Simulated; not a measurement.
## The hydrogen interstitial H_i (bond centre, by Cl) in NaCl (Fm-3m) at charge −1

Wanted: the geometry of H_i (bond centre, by Cl) at charge −1 in NaCl (Fm-3m), and the states that it brings. We take a cell of 54 host atoms with 1 H put in.

Calculated with an electronic-structure code; plane-wave PAW DFT, PBEsol; relaxation and single points of a defect supercell at fixed charge in a uniform background.

### Step 1. The structure

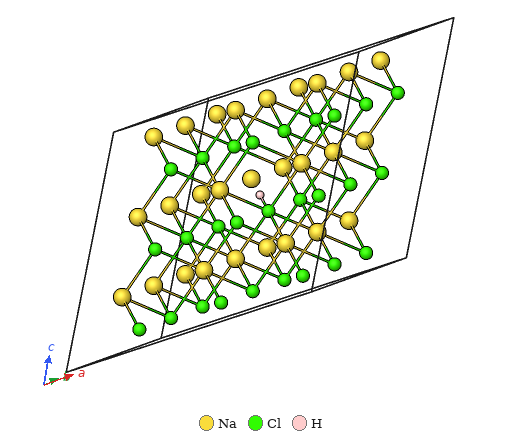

The cell as given, slightly off an axis (sodium yellow, chlorine green, hydrogen pink).

The cell holds 55 atoms: 27 Na, 27 Cl and 1 H. Cell: a = 11.883 Å, b = 11.883 Å, c = 11.883 Å, α = 60.0°, β = 60.0°, γ = 60.0°. It derives from NaCl (space group Fm-3m). Nearest the centre at fractional (0.417, 0.583, 0.583): H55 at 0.00 Å, Cl28 at 1.40 Å, Na35 at 1.40 Å, Na51 at 3.13 Å, Na47 at 3.13 Å, Na29 at 3.13 Å, Na33 at 3.13 Å, Cl16 at 3.13 Å. The cell carries charge −1.

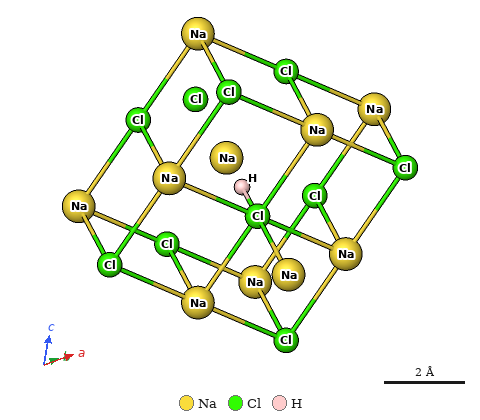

The atoms within 5 Å of the centre. Bonds to atoms that aren't drawn are left out.

The host's dielectric constants go in as inputs: 2.56 for the electrons alone, 6.02 with the ions, from a response run on this crystal (DFPT, PBEsol) at that run's own cell.

The cell's shortest repeat is 11.9 Å.

### Step 2. Geometry, PBEsol

Random displacements of about 0.05 Å break the site symmetry at the start, so that the relaxation can reach a distorted minimum if there is one. Forces are taken at one point at (¼, ¼, ¼). The cell holds 1 electron more than the neutral one, with a uniform background that keeps it neutral on the whole.

qm1.relax/input.yaml reads:

```yaml
crystal:
  lattice:
    - [0.0, 8.4028819, 8.4028819]
    - [8.4028819, 0.0, 8.4028819]
    - [8.4028819, 8.4028819, 0.0]
  atoms:
    - { symbol: Na, position: [0.0, 0.0, 0.0] }
    - { symbol: Cl, position: [0.16666667, 0.16666667, 0.16666667] }
    - { symbol: Na, position: [0.0, 0.0, 0.33333333] }
    - { symbol: Cl, position: [0.16666667, 0.16666667, 0.5] }
    - { symbol: Na, position: [0.0, 0.0, 0.66666667] }
    - { symbol: Cl, position: [0.16666667, 0.16666667, 0.83333333] }
    - { symbol: Na, position: [0.0, 0.33333333, 0.0] }
    - { symbol: Cl, position: [0.16666667, 0.5, 0.16666667] }
    - { symbol: Na, position: [0.0, 0.33333333, 0.33333333] }
    - { symbol: Cl, position: [0.16666667, 0.5, 0.5] }
    - { symbol: Na, position: [0.0, 0.33333333, 0.66666667] }
    - { symbol: Cl, position: [0.16666667, 0.5, 0.83333333] }
    - { symbol: Na, position: [0.0, 0.66666667, 0.0] }
    - { symbol: Cl, position: [0.16666667, 0.83333333, 0.16666667] }
    - { symbol: Na, position: [0.0, 0.66666667, 0.33333333] }
    - { symbol: Cl, position: [0.16666667, 0.83333333, 0.5] }
    - { symbol: Na, position: [0.0, 0.66666667, 0.66666667] }
    - { symbol: Cl, position: [0.16666667, 0.83333333, 0.83333333] }
    - { symbol: Na, position: [0.33333333, 0.0, 0.0] }
    - { symbol: Cl, position: [0.5, 0.16666667, 0.16666667] }
    - { symbol: Na, position: [0.33333333, 0.0, 0.33333333] }
    - { symbol: Cl, position: [0.5, 0.16666667, 0.5] }
    - { symbol: Na, position: [0.33333333, 0.0, 0.66666667] }
    - { symbol: Cl, position: [0.5, 0.16666667, 0.83333333] }
    - { symbol: Na, position: [0.33333333, 0.33333333, 0.0] }
    - { symbol: Cl, position: [0.5, 0.5, 0.16666667] }
    - { symbol: Na, position: [0.33333333, 0.33333333, 0.33333333] }
    - { symbol: Cl, position: [0.5, 0.5, 0.5] }
    - { symbol: Na, position: [0.33333333, 0.33333333, 0.66666667] }
    - { symbol: Cl, position: [0.5, 0.5, 0.83333333] }
    - { symbol: Na, position: [0.33333333, 0.66666667, 0.0] }
    - { symbol: Cl, position: [0.5, 0.83333333, 0.16666667] }
    - { symbol: Na, position: [0.33333333, 0.66666667, 0.33333333] }
    - { symbol: Cl, position: [0.5, 0.83333333, 0.5] }
    - { symbol: Na, position: [0.33333333, 0.66666667, 0.66666667] }
    - { symbol: Cl, position: [0.5, 0.83333333, 0.83333333] }
    - { symbol: Na, position: [0.66666667, 0.0, 0.0] }
    - { symbol: Cl, position: [0.83333333, 0.16666667, 0.16666667] }
    - { symbol: Na, position: [0.66666667, 0.0, 0.33333333] }
    - { symbol: Cl, position: [0.83333333, 0.16666667, 0.5] }
    - { symbol: Na, position: [0.66666667, 0.0, 0.66666667] }
    - { symbol: Cl, position: [0.83333333, 0.16666667, 0.83333333] }
    - { symbol: Na, position: [0.66666667, 0.33333333, 0.0] }
    - { symbol: Cl, position: [0.83333333, 0.5, 0.16666667] }
    - { symbol: Na, position: [0.66666667, 0.33333333, 0.33333333] }
    - { symbol: Cl, position: [0.83333333, 0.5, 0.5] }
    - { symbol: Na, position: [0.66666667, 0.33333333, 0.66666667] }
    - { symbol: Cl, position: [0.83333333, 0.5, 0.83333333] }
    - { symbol: Na, position: [0.66666667, 0.66666667, 0.0] }
    - { symbol: Cl, position: [0.83333333, 0.83333333, 0.16666667] }
    - { symbol: Na, position: [0.66666667, 0.66666667, 0.33333333] }
    - { symbol: Cl, position: [0.83333333, 0.83333333, 0.5] }
    - { symbol: Na, position: [0.66666667, 0.66666667, 0.66666667] }
    - { symbol: Cl, position: [0.83333333, 0.83333333, 0.83333333] }
    - { symbol: H, position: [0.416667, 0.583333, 0.583333] }
  host:
    repeats: [3, 3, 3]
    atoms:
      - { symbol: Na, position: [0.0, 0.0, 0.0] }
      - { symbol: Cl, position: [0.5, 0.5, 0.5] }
total_charge: -1
basis:
  ecutwfc: 420
  xc_grid: 2
hamiltonian:
  xc: pbesol
  pseudopotentials: { kind: paw, paw: { folder: soft_1 }, xc_functional: pbe }
kpoints:
  mp_grid: { grid: [1, 1, 1], shift: [0.25, 0.25, 0.25] }
scf:
  occupations: { method: fixed }
  max_iter: 80
output:
  forces: true
  charged_corrections:
    epsilon: 2.56
    static_epsilon: 6.02
    defect_position: [0.416667, 0.583333, 0.583333]
relax:
  f_tol: 0.02
  max_steps: 80
  random_displacement: { amplitude: 0.05, seed: 5131 }
checkpoint:
  write: "../qm1.relax.run"
  compress: false
  write_wavefunctions: true
  write_every: 100000
```

Started as:

```
$ dft run input.yaml --threads 4 --pin off --max-ram 7536MiB --backend cpu --events-out ev --progress --plain --runs-dir out
```

Numbers of over 12 decimals in the logs are rounded to 6 here.

The program printed:

```text
[... repeated set-up lines and file paths are left out, and long positions are rounded to six places ...]
Engine: dft, x86_64-unknown-linux-gnu
Pseudopotentials: kind: paw
Pseudopotential: Na, paw, valence charge 9, recommended cutoff 420 eV (normal), soft_1/Na.paw
Pseudopotential: Cl, paw, valence charge 7, recommended cutoff 420 eV (normal), soft_1/Cl.paw
Pseudopotential: H, paw, valence charge 1, recommended cutoff 420 eV (normal), soft_1/H.paw
Functional definition: PBEsol
  exchange = pbesol_x
  correlation = pbesol_c
Crystal: 55 atoms, lattice volume = 1186.628 Å³
Basis set: ecut = 420 eV, 23289 PW (Γ), exchange–correlation on 160×160×160 points (8 copies of the dense FFT grid, shifted against one another)
Bands: 272, of which v1, the nominal top of the filled ones, is band 217 counted from 1 (216 counted from 0)
Symmetry: 1 space group operations
k-points: 1
Non-local potential: Na, projectors of the file, l = 0: 3, l = 1: 2, l = 2: 1
Non-local potential: Cl, projectors of the file, l = 0: 2, l = 1: 2, l = 2: 1
Non-local potential: H, projectors of the file, l = 0: 2, l = 1: 1
PAW form: soft (Blöchl's): semilocal exchange-correlation on the pseudo side does not see the compensation charge
PAW frozen core: Na, regenerated for the run's functional, and the local potential with it (the file was generated under x = pbe(κ = 0.804, μ = 0.219515), c = pbe(β = 0.066725))
PAW frozen core: Cl, regenerated for the run's functional, and the local potential with it (the file was generated under x = pbe(κ = 0.804, μ = 0.219515), c = pbe(β = 0.066725))
PAW one-centre angular grid: Na, 110 points (default); XC on 64 Gauss nodes
PAW one-centre angular grid: Cl, 110 points (default); XC on 64 Gauss nodes
PAW one-centre angular grid: H, 110 points (default); XC on 64 Gauss nodes
Initial density: superposition of atomic densities (chi_scale 0.1, normalization cell, long waves kept (reshape's long-wave potential 0.04 eV rms))
Initial wavefunctions: pseudopotential atomic-orbital guess
Functional: x = pbesol(κ = 0.804, μ = 0.123457), c = pbesol(β = 0.046)
SCF iter   1: F=—  HF=-68617.204340 eV  |F-HF|=—  |Δ(HF+E_count)|=         —  Δρ=7.09e-2  dr2=5.23e1  ethr=3.10e-3  ⟨swp⟩=5.0  Hψ=790  notcnv=0  defer=53
preconditioner: auto → Resta (q_TF=auto, 2.307 Å⁻¹)  ε∞=3.5  [insulator: Δε(μ)=0.631 eV  Ē_g=8.698 eV  n_scr=258 (ndim 8)  ℏωp=13.8 eV  f_vac=0.000  ε∞_Penn≈3.5]
SCF iter   2: F=—  HF=-68595.571569 eV  |F-HF|=—  |Δ(HF+E_count)|=    2.16e1  Δρ=2.32e-2  dr2=8.17e0  ethr=3.10e-3  ⟨swp⟩=3.0  Hψ=518  notcnv=0  defer=53
SCF iter   3: F=—  HF=-68592.237630 eV  |F-HF|=—  |Δ(HF+E_count)|=    3.33e0  Δρ=8.71e-3  dr2=1.60e0  ethr=1.88e-3  ⟨swp⟩=3.0  Hψ=490  notcnv=0  defer=53
SCF iter   4: F=—  HF=-68592.247620 eV  |F-HF|=—  |Δ(HF+E_count)|=   9.99e-3  Δρ=8.98e-3  dr2=2.80e0  ethr=3.69e-4  ⟨swp⟩=5.0  Hψ=345  notcnv=0  defer=53
SCF iter   5: F=—  HF=-68591.863416 eV  |F-HF|=—  |Δ(HF+E_count)|=   3.84e-1  Δρ=1.67e-3  dr2=4.95e-2  ethr=3.69e-4  ⟨swp⟩=3.0  Hψ=403  notcnv=0  defer=53
SCF iter   6: F=—  HF=-68591.878411 eV  |F-HF|=—  |Δ(HF+E_count)|=   1.50e-2  Δρ=1.59e-3  dr2=7.86e-2  ethr=1.14e-5  ⟨swp⟩=4.0  Hψ=342  notcnv=0  defer=53
SCF iter   7: F=—  HF=-68591.871871 eV  |F-HF|=—  |Δ(HF+E_count)|=   6.54e-3  Δρ=1.41e-4  dr2=4.97e-4  ethr=1.14e-5  ⟨swp⟩=3.0  Hψ=339  notcnv=0  defer=53
SCF iter   8: F=—  HF=-68591.872783 eV  |F-HF|=—  |Δ(HF+E_count)|=   9.12e-4  Δρ=5.15e-5  dr2=6.15e-5  ethr=1.15e-7  ⟨swp⟩=2.0  Hψ=447  notcnv=0  defer=53
SCF iter   9: F=-68591.872783 eV  HF=-68591.872785 eV  |F-HF|=1.61e-6  |Δ(HF+E_count)|=   1.29e-6  Δρ=1.18e-5  dr2=2.94e-6  ethr=2.30e-9  ⟨swp⟩=5.0  Hψ=820  notcnv=0
SCF 1 converged in 9 iterations: F = -68591.872783 eV  dr2 = 2.94e-6
  greatest PAW one-centre occupation: 0.999 electrons in one spin orbital (limit 2), on the Na atom at site 34 (counted from 0), in its partial waves of l = 0
relax step   1: F+E_penalty+E_count = -68591.87278305 eV  Δ(F+E_penalty+E_count) = +0.000e0 eV  max|allowed force component| = 6.056e0 eV/Å  Δτ_max = 0.0000 Å  (9 SCF iters, dr2 threshold 1.00e-5 eV, accepted)
[... the SCF cycles and remarks between the steps are left out from here to the last step ...]
relax step   2: F+E_penalty+E_count = -68593.16970466 eV  Δ(F+E_penalty+E_count) = -1.297e0 eV  max|allowed force component| = 3.368e0 eV/Å  Δτ_max = 0.1833 Å  (6 SCF iters, dr2 threshold 1.00e-4 eV, accepted)
relax step   3: F+E_penalty+E_count = -68593.95057674 eV  Δ(F+E_penalty+E_count) = -7.809e-1 eV  max|allowed force component| = 3.069e0 eV/Å  Δτ_max = 0.2000 Å  (7 SCF iters, dr2 threshold 1.00e-4 eV, accepted)
relax step   4: F+E_penalty+E_count = -68594.78074320 eV  Δ(F+E_penalty+E_count) = -8.302e-1 eV  max|allowed force component| = 2.176e0 eV/Å  Δτ_max = 0.1955 Å  (5 SCF iters, dr2 threshold 1.00e-4 eV, accepted)
relax step   5: F+E_penalty+E_count = -68595.37723871 eV  Δ(F+E_penalty+E_count) = -5.965e-1 eV  max|allowed force component| = 7.058e-1 eV/Å  Δτ_max = 0.1913 Å  (5 SCF iters, dr2 threshold 1.00e-4 eV, accepted)
relax step   6: F+E_penalty+E_count = -68595.61143331 eV  Δ(F+E_penalty+E_count) = -2.342e-1 eV  max|allowed force component| = 9.056e-1 eV/Å  Δτ_max = 0.1945 Å  (5 SCF iters, dr2 threshold 5.24e-5 eV, accepted)
relax step   7: F+E_penalty+E_count = -68595.72682096 eV  Δ(F+E_penalty+E_count) = -1.154e-1 eV  max|allowed force component| = 7.528e-1 eV/Å  Δτ_max = 0.2000 Å  (5 SCF iters, dr2 threshold 8.63e-5 eV, accepted)
relax step   8: F+E_penalty+E_count = -68595.86057454 eV  Δ(F+E_penalty+E_count) = -1.338e-1 eV  max|allowed force component| = 5.235e-1 eV/Å  Δτ_max = 0.1995 Å  (4 SCF iters, dr2 threshold 1.00e-4 eV, accepted)
relax step   9: F+E_penalty+E_count = -68595.99805420 eV  Δ(F+E_penalty+E_count) = -1.375e-1 eV  max|allowed force component| = 3.550e-1 eV/Å  Δτ_max = 0.1960 Å  (4 SCF iters, dr2 threshold 1.00e-4 eV, accepted)
relax step  10: F+E_penalty+E_count = -68596.14025286 eV  Δ(F+E_penalty+E_count) = -1.422e-1 eV  max|allowed force component| = 2.371e-1 eV/Å  Δτ_max = 0.2000 Å  (5 SCF iters, dr2 threshold 5.79e-5 eV, accepted)
relax step  11: F+E_penalty+E_count = -68596.28136325 eV  Δ(F+E_penalty+E_count) = -1.411e-1 eV  max|allowed force component| = 1.971e-1 eV/Å  Δτ_max = 0.2000 Å  (5 SCF iters, dr2 threshold 2.51e-5 eV, accepted)
relax step  12: F+E_penalty+E_count = -68596.41051255 eV  Δ(F+E_penalty+E_count) = -1.291e-1 eV  max|allowed force component| = 1.409e-1 eV/Å  Δτ_max = 0.2000 Å  (5 SCF iters, dr2 threshold 1.73e-5 eV, accepted)
relax step  13: F+E_penalty+E_count = -68596.47812685 eV  Δ(F+E_penalty+E_count) = -6.761e-2 eV  max|allowed force component| = 2.550e-2 eV/Å  Δτ_max = 0.1980 Å  (5 SCF iters, dr2 threshold 1.01e-5 eV, accepted)
relax step  14: F+E_penalty+E_count = -68596.48018676 eV  Δ(F+E_penalty+E_count) = -2.060e-3 eV  max|allowed force component| = 1.622e-2 eV/Å  Δτ_max = 0.0385 Å  (7 SCF iters, accepted)
relax step  15: F+E_penalty+E_count = -68596.47960794 eV  Δ(F+E_penalty+E_count) = +5.788e-4 eV  max|allowed force component| = 2.309e-2 eV/Å  Δτ_max = 0.0226 Å  (5 SCF iters, rejected (line search))
SCF iter   1: F=—  HF=-68596.480441 eV  |F-HF|=—  |Δ(HF+E_count)|=         —  Δρ=4.97e-4  dr2=2.13e-3  ethr=5.98e-6  ⟨swp⟩=5.0  Hψ=452  notcnv=0  defer=53
SCF iter   2: F=—  HF=-68596.479825 eV  |F-HF|=—  |Δ(HF+E_count)|=   6.15e-4  Δρ=2.64e-4  dr2=5.90e-4  ethr=4.90e-7  ⟨swp⟩=2.0  Hψ=292  notcnv=0  defer=53
SCF iter   3: F=—  HF=-68596.479620 eV  |F-HF|=—  |Δ(HF+E_count)|=   2.05e-4  Δρ=3.28e-5  dr2=2.02e-5  ethr=1.36e-7  ⟨swp⟩=2.0  Hψ=417  notcnv=0  defer=50
SCF iter   4: F=—  HF=-68596.480403 eV  |F-HF|=—  |Δ(HF+E_count)|=   7.82e-4  Δρ=2.81e-5  dr2=1.34e-5  ethr=4.65e-9  ⟨swp⟩=3.0  Hψ=444  notcnv=0  defer=47
SCF iter   5: F=—  HF=-68596.480399 eV  |F-HF|=—  |Δ(HF+E_count)|=   4.10e-6  Δρ=1.11e-5  dr2=2.10e-6  ethr=3.08e-9  ⟨swp⟩=2.0  Hψ=311  notcnv=0  defer=47
SCF iter   6: F=-68596.480398 eV  HF=-68596.480398 eV  |F-HF|=3.23e-8  |Δ(HF+E_count)|=   7.20e-7  Δρ=1.60e-6  dr2=4.66e-8  ethr=2.30e-11  ⟨swp⟩=3.0  Hψ=959  notcnv=0
SCF 16 converged in 6 iterations: F = -68596.480398 eV  dr2 = 4.66e-8
relax step  16: F+E_penalty+E_count = -68596.48039795 eV  Δ(F+E_penalty+E_count) = -2.112e-4 eV  max|allowed force component| = 3.846e-3 eV/Å  Δτ_max = 0.0099 Å  (6 SCF iters, accepted)
NSCF: frozen V_eff on 1 k-points
the band table was solved once a step of the walk had ended and its energy, with any forces and stress, was formed, with the checks that follow a solve (1284 applications of the Hamiltonian). They found nothing against the state; [...]
SCF converged after 6 iterations
Free energy (F): -68596.480398 eV
Harris-Foulkes:  -68596.480398 eV  (|F-HF|=3.23e-8)
Internal energy: -68596.480398 eV  (E = F + TS)
E sigma→0 (E₀):  -68596.480398 eV
Fermi energy:    4.043410 eV
--- Per-component energies (eV) ---
  E_band       = -6262.899760
  E_kinetic    = 7230.064881
  E_local      = -45083.708227  (includes V_loc(G=0)·N_el)
  E_nonlocal   = 8383.939374
  E_hartree    = 15192.170537
  E_xc         = -3892.859280
  E_vxc        = -4453.466362  (∫ρ·V_xc dr)
  E_paw        = -24980.850832  (= ΣΔE_a)
  E_vpaw       = -2724.074682  (= ΣTr[D̂ρ^β])
  E_aug_tail   = 0.002436  (compensation charges beyond the density's cutoff)
  E_ewald      = -25448.833689
  E_core_change = 3.594402  (= ΣΔE_core)
  E_smearing   = -0.000000  (= −TS)
  E_closure    = 0.000000  (closes the sum)
  E_deformation_potential = -10.236848  (in the stress; not in F)
  Σ components = -68596.480398   (vs F -68596.480398, Δ=0.00e0)
--- Forces (eV/Å), atoms counted from 1 ---
  atom   1  Na     0.00041157    -0.00064562    -0.00167285
  atom   2  Cl    -0.00036858     0.00071715     0.00050493
  [... 9 atoms left out ...]
  atom  12  Cl     0.00067913     0.00078364     0.00099389
  [... 15 atoms left out ...]
  atom  28  Cl     0.00227402     0.00154555    -0.00043991
  atom  29  Na     0.00105004     0.00102782     0.00178381
  atom  30  Cl    -0.00279290    -0.00384551    -0.00325917
  [... 2 atoms left out ...]
  atom  33  Na     0.00020710    -0.00154953     0.00139194
  atom  34  Cl    -0.00059132     0.00055690    -0.00066073
  atom  35  Na     0.00241483    -0.00055883     0.00305058
  [... 11 atoms left out ...]
  atom  47  Na    -0.00042132     0.00221407     0.00299285
  [... 3 atoms left out ...]
  atom  51  Na     0.00018681     0.00063766     0.00040575
  [... 3 atoms left out ...]
  atom  55  H      0.00070773     0.00088417     0.00051991
  max |Σ_I F_I| component: 1.16e-4 eV/Å
--- Charged-cell corrections in eV (Makov–Payne, q = -1.000 e, ε = 6.020) ---
  F (periodic)     = -68596.480398  (uncorrected; the corrections below are reported, never added to it)
  E_corr1          = +0.326282  (monopole, q²α_M/2εL)
  F Makov-Payne    = -68596.154116  (F + E_corr1; no measured alignment; for a localised charge, not one spread in a band: unchecked)
  no potential alignment in this run, which stands beside a crystal: run the host's input off dft write-host-input, and read the two finished runs by dft place-levels (neither reads a slab, a wire or a sheet, whose cell leaves a vacuum)
--- Band table (eV) ---
  k-point 0: bands = ["-47.5878", "-47.5875", "-47.5870", "-47.5867", [... 264 left out ...] "10.9942", "10.9944", "11.0433", "11.1024"]
--- Relaxed structure (16 steps of the walk, 15 accepted, 0 SCFs on fresh bases) ---
  F+E_penalty+E_count = -68596.48039795 eV   max|allowed force component| = 3.846e-3 eV/Å
  atoms:
    - { symbol: Na, position: [0.002018, 0.003820, -0.007455] }
    - { symbol: Cl, position: [0.167500, 0.169370, 0.162902] }
    [... 9 atoms left out ...]
    - { symbol: Cl, position: [0.126807, 0.515990, 0.844124] }
    [... 15 atoms left out ...]
    - { symbol: Cl, position: [0.514176, 0.516022, 0.456728] }
    - { symbol: Na, position: [0.343174, 0.344991, 0.673182] }
    - { symbol: Cl, position: [0.513719, 0.515505, 0.843651] }
    [... 2 atoms left out ...]
    - { symbol: Na, position: [0.332305, 0.671440, 0.326618] }
    - { symbol: Cl, position: [0.500219, 0.835084, 0.497261] }
    - { symbol: Na, position: [0.343508, 0.638756, 0.673485] }
    [... 11 atoms left out ...]
    - { symbol: Na, position: [0.636941, 0.345310, 0.673505] }
    [... 3 atoms left out ...]
    - { symbol: Na, position: [0.670013, 0.671845, 0.326347] }
    [... 3 atoms left out ...]
    - { symbol: H, position: [0.416400, 0.418245, 0.746391] }
```

The job ended after 2.4 min (4 threads of Intel Xeon Platinum 8375C at 2.90GHz (Ice Lake), shared host; peak memory 2 GiB).

The steps of the relaxation:

```tsv
step	energy less that of the first step (eV)	largest force component (eV/Å)
1	0.0000	6.0563
2	-1.2969	3.3681
3	-2.0778	3.0695
4	-2.9080	2.1759
5	-3.5045	0.7058
6	-3.7386	0.9056
7	-3.8540	0.7528
8	-3.9878	0.5235
9	-4.1253	0.3550
10	-4.2675	0.2371
11	-4.4086	0.1971
12	-4.5377	0.1409
13	-4.6053	0.0255
14	-4.6074	0.0162
15	-4.6068	0.0231
16	-4.6076	0.0038
```

Relaxation step 15 was tried and not accepted.

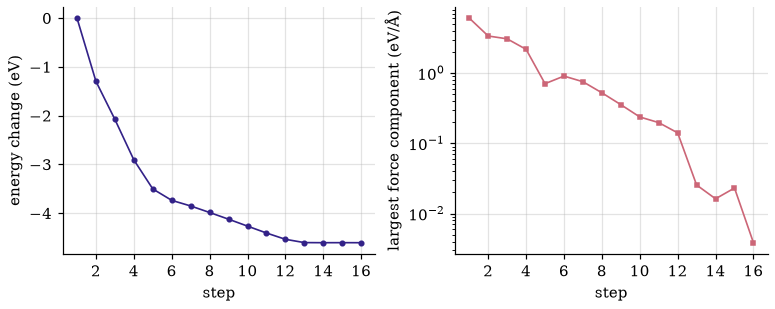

Energy and largest force along the relaxation.

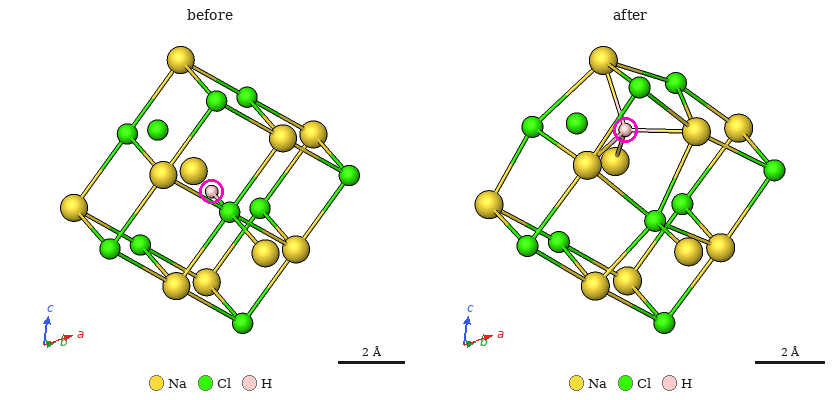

Before and after: the atoms that start within 5 Å of the centre. H55, which moves most, is ringed if it is among them. Bonds to atoms that aren't drawn are left out.

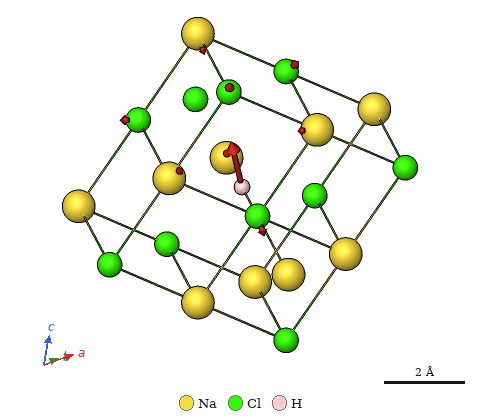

Displacements in the relaxation from the typed sites near the centre, scaled, the mean shift taken out; the longest in the cell stands for 1.94 Å. Bonds to atoms that aren't drawn are left out.

The atoms that moved most (Å, from the sites as typed, ahead of the random displacement, the mean shift of all atoms taken out):

```tsv
atom	dx	dy	dz	length
H55	-0.010	1.365	-1.386	1.945
Cl28	-0.222	-0.248	0.258	0.421
Cl12	0.232	-0.248	-0.197	0.392
Cl30	0.224	0.199	0.249	0.389
Cl24	-0.222	0.206	-0.196	0.361
Na25	-0.170	-0.196	0.190	0.321
Na47	0.165	-0.196	-0.145	0.294
Na29	0.159	0.134	0.184	0.278
```

The largest force component ends at 0.0038 eV/Å, within the tolerance of 0.02 eV/Å. The energy fell by 4.61 eV, counted from the randomly displaced start.

Neighbours of H55 at the end:

```tsv
atom	distance (Å)
Na29	2.132
Na35	2.140
Na47	2.140
Na25	2.140
Cl24	2.810
Cl12	2.810
Cl28	2.811
Cl30	2.832
```

(Part 1 of 2 ends here.)

[Logs are printed without paths, hosts, clocks, repeated set-up lines and the standing remarks that a program may print on its own settings, such as how far it seeks lower states.]

[Hosts, paths, dates, database ids (printed as entryN), source tags and the programs' standing remarks are cut or masked in the printed files.]

[A defect's name tells the site on which it was built; relaxed atoms can leave that site.]

[For some hosts the program warned that the k-mesh of the response run may be too coarse for force constants and the static dielectric constant; such warnings are not shown here.]
